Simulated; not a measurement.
# A sum rule for BaTiO₃

BaTiO₃, tetragonal, space group P4mm (No. 99), with a = 4.000 Å and c = 4.018 Å. The response was computed with PBE and spin–orbit coupling, for independent particles, on a mesh of 6 × 6 × 6 k-points, with Gaussian lines of 0.25 eV full width. The field points along the optic axis.

By the Kramers–Kronig relation, ε₂ at all energies fixes ε₁ at zero, which with the ions held still is ε∞.

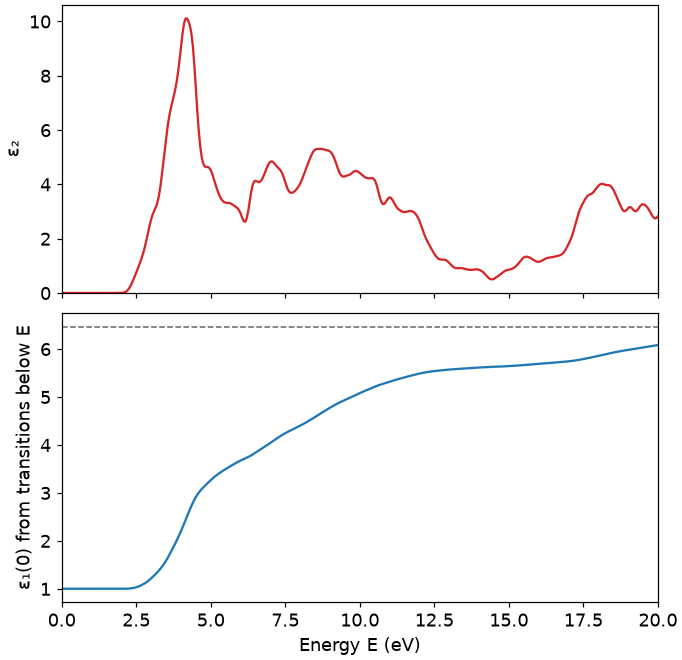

The lower curve adds up the transitions by ε₁(0) = 1 + (2/π) ∫ ε₂(E)/E dE, from zero to the energy on the axis. The dashed line marks where the run's own curve of ε₁ starts, 6.47. Half of what exceeds 1 is reached at 6.2 eV; transitions above 8 eV add 2.06. The integral ends at 6.08, so a small part comes from transitions beyond the plot. Weighted with E instead of 1/E, the same integral counts electrons: up to 20 eV it comes to 16.5 electrons for each BaTiO₃.

Local fields, left out here, as a rule lower ε∞. Excitons are missing, so measured absorption is stronger near its onset. Since PBE tends to underestimate gaps, a measured ε∞ is probably lower.

Run time: 2.8 min on 4 threads of Intel Xeon Platinum 8559C (Emerald Rapids), shared host (SCF and optical response, PBE, spin-orbit, BaTiO3, 5 atoms, k-mesh 6×6×6, cutoff 420 eV, dense mesh 6×6×6).
